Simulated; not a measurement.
C₁₀H₁₀O₂Ru (charge +1): geometry relaxation (part 1 of 2)

C₁₀H₁₀O₂Ru (RuCp(CO)2(eta1-allyl)), charge +1, multiplicity 2, computed with UKS PBE-D4/def2-SVP.

The geometry: PBE-D4/def2-SVP start. Figures and captions count atoms from 1; the log counts them from 0 in places.

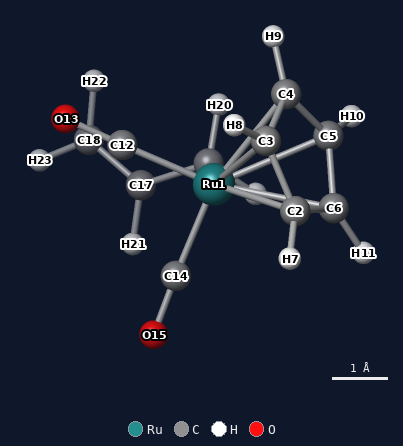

The structure as given in the input (ball-and-stick view, seen at a tilt; atoms are numbered from 1 in the order of the input). Sticks mark near contacts. Bond lengths as drawn: C–C 1.35 to 1.48 Å, C–H 1.10 to 1.11 Å, C–O 1.17 Å and C–Ru 1.85 to 2.30 Å.

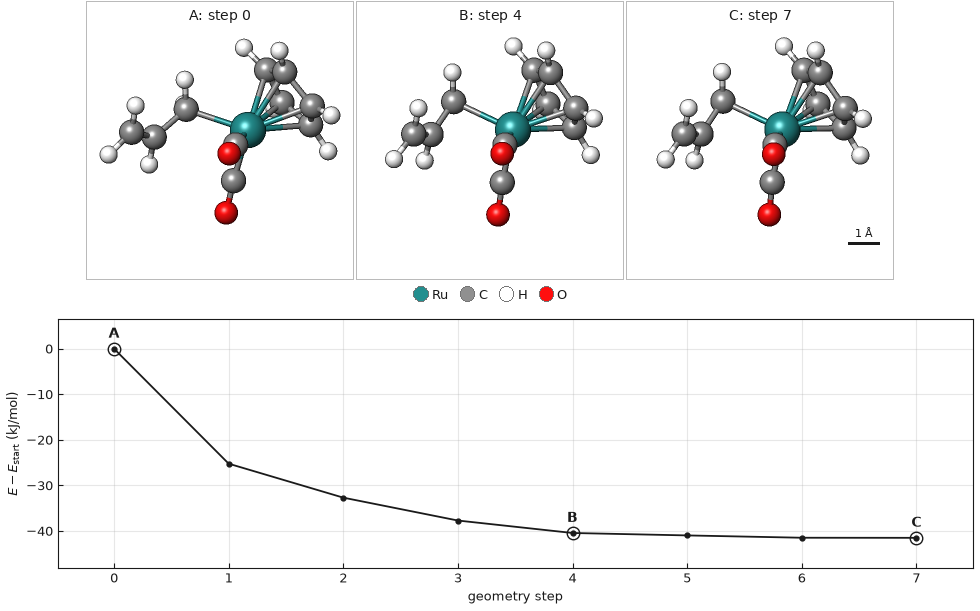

Frames of the relaxation (ball-and-stick view, seen at a tilt) above the curves, on which the letters mark them (the first geometry is step 0 here and step 1 in the log).

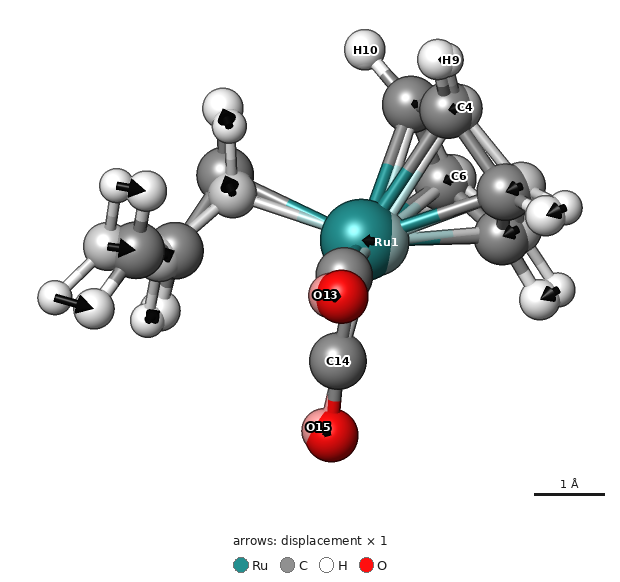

Start (faint) and end (solid) with the displacements as black arrows, at true length (ball-and-stick view, seen at a tilt). The two geometries are laid on each other by the best rigid fit. Over 7 geometry steps the energy falls by 41.5 kJ/mol. The largest force component goes from 1.7 to 0.016 eV/Å. The largest move after the best rigid fit is that of H23, 0.59 Å. Largest moves by element: H 0.59 Å, C 0.42 Å, Ru 0.19 Å, O 0.18 Å. Distances before and after: Ru1–C16 2.168 → 2.238 Å, Ru1–C2 2.291 → 2.221 Å, C16–C17 1.481 → 1.428 Å, C17–C18 1.350 → 1.399 Å. Among the angles that change: Ru1–C16–C17 116.2° → 91.9°, C17–C16–H19 111.1° → 116.9°, H19–C16–H20 109.5° → 115.3°. (Atoms are counted from 1 in the order of the input.)

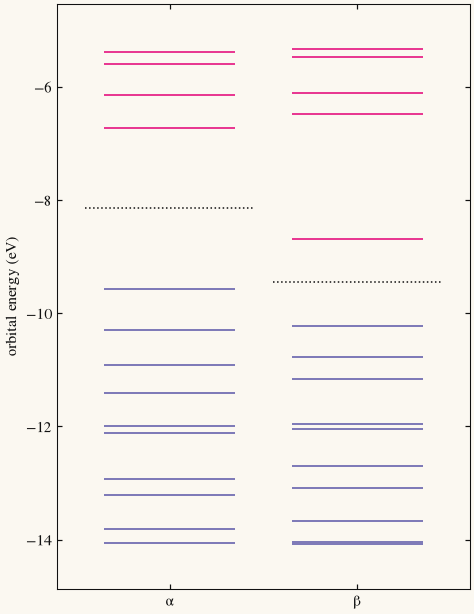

Orbital energies near the frontier for α and β spins; the dotted line parts filled from empty levels, and levels within 0.02 eV of each other stand side by side. α: highest filled −9.57 eV, lowest empty −6.73 eV, 2.84 eV apart; β: highest filled −10.22 eV, lowest empty −8.69 eV, 1.53 eV apart.

The input that produced these results follows, with the program's output.

Input:
```yaml
crystal:
  periodic: [false, false, false]
  atoms:
    - {symbol: Ru, position_ang: [0.236766, 0.543114, 0.255478]}
    - {symbol: C, position_ang: [0.082729, 1.697467, 2.227919]}
    - {symbol: C, position_ang: [1.205691, 0.821329, 2.310230]}
    - {symbol: C, position_ang: [0.720796, -0.538374, 2.214438]}
    - {symbol: C, position_ang: [-0.703094, -0.483493, 2.087064]}
    - {symbol: C, position_ang: [-1.107514, 0.889071, 2.080297]}
    - {symbol: H, position_ang: [0.113899, 2.792667, 2.277396]}
    - {symbol: H, position_ang: [2.252539, 1.123221, 2.435775]}
    - {symbol: H, position_ang: [1.330693, -1.447990, 2.267191]}
    - {symbol: H, position_ang: [-1.370036, -1.347981, 1.982013]}
    - {symbol: H, position_ang: [-2.137247, 1.259799, 2.014203]}
    - {symbol: C, position_ang: [1.752206, 0.216581, -0.761612]}
    - {symbol: O, position_ang: [2.732488, 0.011632, -1.357815]}
    - {symbol: C, position_ang: [-0.310101, 1.878173, -0.908019]}
    - {symbol: O, position_ang: [-0.655078, 2.760469, -1.590021]}
    - {symbol: C, position_ang: [-0.821782, -0.933858, -0.926476]}
    - {symbol: C, position_ang: [-0.655445, -0.836616, -2.395216]}
    - {symbol: C, position_ang: [0.075307, -1.671019, -3.164536]}
    - {symbol: H, position_ang: [-1.880340, -0.777072, -0.633653]}
    - {symbol: H, position_ang: [-0.475158, -1.917213, -0.548227]}
    - {symbol: H, position_ang: [-1.169834, 0.011000, -2.886810]}
    - {symbol: H, position_ang: [0.617604, -2.527250, -2.727728]}
    - {symbol: H, position_ang: [0.164892, -1.523678, -4.251880]}
basis:
  gaussian: {orbitals: def2-SVP}
total_charge: 1
magnetization: {spin_polarized: true, initial_magnetization: 1}
hamiltonian: {xc: pbe, dispersion: d4}
scf: {lower_state_search: "off"}
output: {orbitals: {seedname: orbitals}}
relax: {f_tol: 0.03, max_steps: 70}
```

Launch command:
```bash
dft run in.yaml --threads 2 --pin off --events-out ev --progress --plain --max-ram 22528MiB --backend cuda --devices 0, --max-vram 18GiB
```

Log:
```
Functional definition: PBE
  name "PBE"
  cite "Perdew, Burke & Ernzerhof, Phys. Rev. Lett. 77, 3865 (1996) doi:10.1103/PhysRevLett.77.3865"
  parent pbe
  parameter kappa = 0.804
  parameter beta = 0.06672455060314922
  exchange = pbe_x(kappa = kappa, mu = beta*pi^2/3)
  correlation = pbe_c(beta = beta)
these checks for a lower state are left out or cut short: stability, starts, cluster_reference, orbital_swaps, neighbouring_geometries, increment
2745 factors; their error is unknown
mean field evaluation 1: about -17153.4564 eV, gradient 6.5e1 eV
mean field evaluation 2: about -17093.2760 eV, gradient 1.3e2 eV
mean field evaluation 4: about -17167.4499 eV, gradient 4.3e1 eV
mean field evaluation 8: about -17176.1465 eV, gradient 2.1e0 eV
mean field evaluation 16: about -17176.0292 eV, gradient 6.7e-2 eV
mean field evaluation 32: about -17176.0292 eV, gradient 3.0e-5 eV
mean field -17176.02920697 eV, -631.2074310254 hartree, gradient 4.3e-6 eV, S^2 0.754653; 0 other end points of the search recorded, 0 dependent functions left out
the calculation of the forces begins
reference -17176.02926965 eV, -631.2074333288 hartree; 51, 50 occupied and 198, 199 virtual orbitals, 2745 factors
relax step   1: F+E_penalty+E_count = -17176.78982442 eV  Δ(F+E_penalty+E_count) = +0.000e0 eV  max|allowed force component| = 1.676e0 eV/Å  Δτ_max = 0.0000 Å  (33 SCF iters, accepted)
these checks for a lower state are left out or cut short: stability, starts, cluster_reference, orbital_swaps, neighbouring_geometries, increment
2745 factors; their error is unknown
mean field -17176.28372688 eV, -631.2167844595 hartree, gradient 1.8e-6 eV, S^2 0.756703; 0 other end points of the search recorded, 0 dependent functions left out
the calculation of the forces begins
reference -17176.28378893 eV, -631.2167867398 hartree; 51, 50 occupied and 198, 199 virtual orbitals, 2745 factors
relax step   2: F+E_penalty+E_count = -17177.05126360 eV  Δ(F+E_penalty+E_count) = -2.614e-1 eV  max|allowed force component| = 1.142e0 eV/Å  Δτ_max = 0.1941 Å  (36 SCF iters, accepted)
these checks for a lower state are left out or cut short: stability, starts, cluster_reference, orbital_swaps, neighbouring_geometries, increment
2745 factors; their error is unknown
mean field -17176.35667245 eV, -631.2194651599 hartree, gradient 2.4e-6 eV, S^2 0.757362; 0 other end points of the search recorded, 0 dependent functions left out
the calculation of the forces begins
reference -17176.35673399 eV, -631.2194674215 hartree; 51, 50 occupied and 198, 199 virtual orbitals, 2745 factors
relax step   3: F+E_penalty+E_count = -17177.12851669 eV  Δ(F+E_penalty+E_count) = -7.725e-2 eV  max|allowed force component| = 7.770e-1 eV/Å  Δτ_max = 0.1937 Å  (29 SCF iters, accepted)
these checks for a lower state are left out or cut short: stability, starts, cluster_reference, orbital_swaps, neighbouring_geometries, increment
2745 factors; their error is unknown
mean field evaluation 64: about -17176.4016 eV, gradient 1.7e-6 eV
mean field -17176.40155449 eV, -631.2211145445 hartree, gradient 1.7e-6 eV, S^2 0.757636; 0 other end points of the search recorded, 0 dependent functions left out
the calculation of the forces begins
reference -17176.40161588 eV, -631.2211168003 hartree; 51, 50 occupied and 198, 199 virtual orbitals, 2745 factors
relax step   4: F+E_penalty+E_count = -17177.18056822 eV  Δ(F+E_penalty+E_count) = -5.205e-2 eV  max|allowed force component| = 7.446e-1 eV/Å  Δτ_max = 0.1747 Å  (29 SCF iters, accepted)
these checks for a lower state are left out or cut short: stability, starts, cluster_reference, orbital_swaps, neighbouring_geometries, increment
2745 factors; their error is unknown
mean field -17176.42431340 eV, -631.2219509187 hartree, gradient 1.8e-6 eV, S^2 0.757489; 0 other end points of the search recorded, 0 dependent functions left out
the calculation of the forces begins
reference -17176.42437452 eV, -631.2219531652 hartree; 51, 50 occupied and 198, 199 virtual orbitals, 2745 factors
relax step   5: F+E_penalty+E_count = -17177.20890367 eV  Δ(F+E_penalty+E_count) = -2.834e-2 eV  max|allowed force component| = 4.550e-1 eV/Å  Δτ_max = 0.1487 Å  (28 SCF iters, accepted)
these checks for a lower state are left out or cut short: stability, starts, cluster_reference, orbital_swaps, neighbouring_geometries, increment
2745 factors; their error is unknown
mean field -17176.42864450 eV, -631.2221100838 hartree, gradient 2.4e-6 eV, S^2 0.757335; 0 other end points of the search recorded, 0 dependent functions left out
the calculation of the forces begins
reference -17176.42870546 eV, -631.2221123242 hartree; 51, 50 occupied and 198, 199 virtual orbitals, 2745 factors
relax step   6: F+E_penalty+E_count = -17177.21442429 eV  Δ(F+E_penalty+E_count) = -5.521e-3 eV  max|allowed force component| = 2.428e-1 eV/Å  Δτ_max = 0.0942 Å  (28 SCF iters, accepted)
these checks for a lower state are left out or cut short: stability, starts, cluster_reference, orbital_swaps, neighbouring_geometries, increment
2745 factors; their error is unknown
mean field -17176.43392222 eV, -631.2223040366 hartree, gradient 2.3e-6 eV, S^2 0.757368; 0 other end points of the search recorded, 0 dependent functions left out
the calculation of the forces begins
reference -17176.43398322 eV, -631.2223062783 hartree; 51, 50 occupied and 198, 199 virtual orbitals, 2745 factors
relax step   7: F+E_penalty+E_count = -17177.21970949 eV  Δ(F+E_penalty+E_count) = -5.285e-3 eV  max|allowed force component| = 4.423e-2 eV/Å  Δτ_max = 0.0469 Å  (24 SCF iters, accepted)
these checks for a lower state are left out or cut short: stability, starts, cluster_reference, orbital_swaps, neighbouring_geometries, increment
2745 factors; their error is unknown
mean field evaluation 96: about -17176.4343 eV, gradient 1.4e-6 eV
mean field -17176.43427109 eV, -631.2223168571 hartree, gradient 1.4e-6 eV, S^2 0.757369; 0 other end points of the search recorded, 0 dependent functions left out
the calculation of the forces begins
reference -17176.43433210 eV, -631.2223190995 hartree; 51, 50 occupied and 198, 199 virtual orbitals, 2745 factors
```

The PBE-D4/def2-SVP relaxation behind this (23 atoms in its input) took 19 s of wall time on one NVIDIA H100 GPU, with 2 threads of AMD EPYC 7R13. The host and GPU were shared with other jobs. The program was a development build.
